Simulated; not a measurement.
# Structure of RbVF₃

RbVF₃ in the cubic space group Pm3̄m, a = 4.137 Å. The picture shows the structure after relaxing cell and atoms with PBEsol.

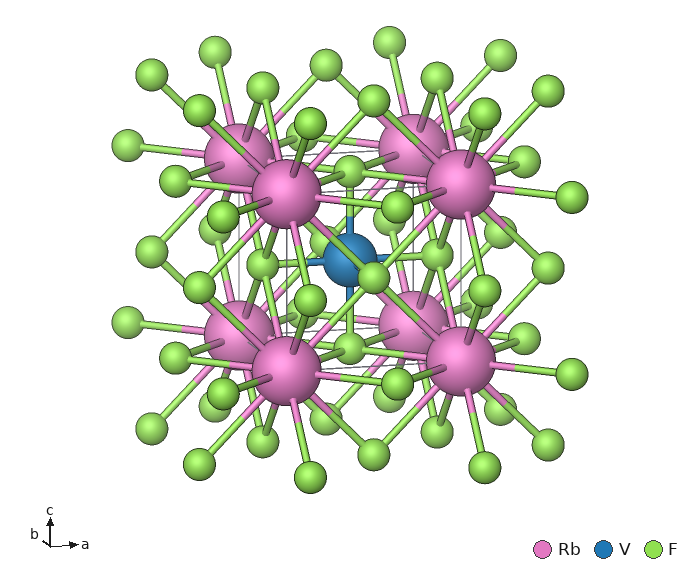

Atoms beyond the cell are drawn where they complete the neighbours of those inside.

Around each Rb lie twelve F, at the corners of a regular cuboctahedron, 2.93 Å away. Each V has six F neighbours, 2.07 Å away, at the corners of a regular octahedron. The RbF₁₂ cuboctahedra share faces and corners with one another. The VF₆ octahedra share corners with one another. Each F is bound to four Rb and two V. The bonds link all atoms into one three-dimensional net.

With 1 formula unit in a cell of 70.8 Å³ the density is 4.54 g/cm³.

Cost of the run (cell relaxation, PBEsol, spin-polarised, RbVF3, 10 atoms, k-mesh 8×8×8, cutoff 420 eV): 40 s of wall time on 4 threads of Arm Neoverse V1, shared host.
